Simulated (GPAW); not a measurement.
# TlBr: which peaks come from the k-mesh?

TlBr (space group Pm3̄m, No. 221), a = 3.980 Å. Two runs with PBE in GPAW differ in the mesh of k-points. The plot shows ε₂, with Lorentzian lines of 0.30 eV full width. The finer run also keeps more bands (60 against 42), which lie too high to show in the plot.

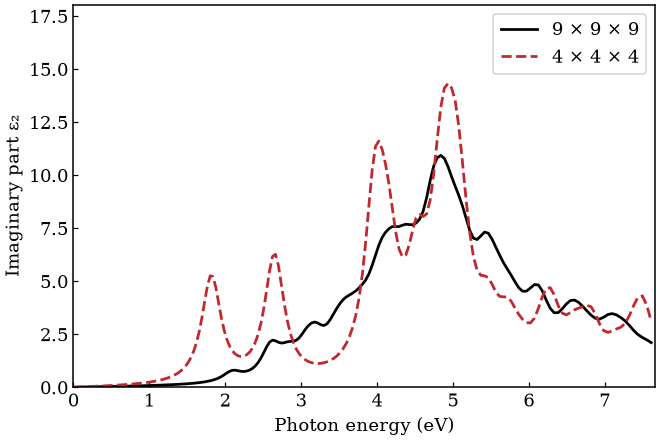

The two curves differ by up to 36 % of the tallest peak. The coarse mesh has peaks at 1.8, 2.6 and 4.0 eV where the fine one gives less than two thirds of the height. With few points each transition shows as a line of its own, so such peaks belong largely to the sampling, not to the crystal. The finer curve still shows ripples too, so it isn't settled either.

Values given without a source come from calculations.

Measured cost of this study's runs, whether or not they are used above (GPAW, PBE, TlBr, 2 atoms, cutoff 500 eV), all on 1 thread of Arm Neoverse V1, shared host:

| run | k-mesh | local-field cutoff | wall time |
| --- | --- | --- | --- |
| SCF | 6×6×6 | – | 8 s |
| states at fixed density | 9×9×9 | – | 1.8 min |
| dielectric function | 9×9×9 | 60 eV | 13 s |
| states at fixed density | 4×4×4 | – | 20 s |
| dielectric function | 4×4×4 | 60 eV | 5.4 s |

Each time is that of one step. Some steps read the files of earlier runs, which need not all be listed here.
